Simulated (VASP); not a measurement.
# TiSe: electron bands

TiSe (space group P6₃/mmc, No. 194), a = 3.461 Å and c = 6.050 Å. The plot shows bands taken from a PBEsol calculation by VASP (10 × 10 × 5 k-points). Zero is the Fermi level.

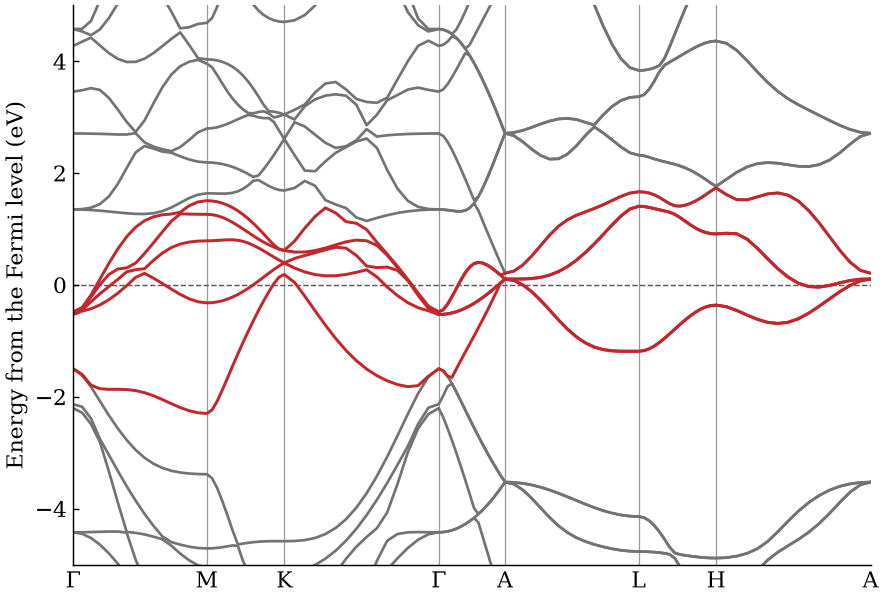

Five bands cross the Fermi level on these lines, so there is no gap. The lowest of them runs from −2.30 eV at M to 0.19 eV at K. Another, higher up, runs from −1.18 eV at L to 0.39 eV at K. Spin–orbit coupling isn't included.

The run (VASP, SCF and bands, PBEsol, TiSe, 4 atoms, k-mesh 10×10×5, cutoff 400 eV) took 21 s on 4 MPI ranks of Intel Xeon 6975P-C (Granite Rapids), shared host.
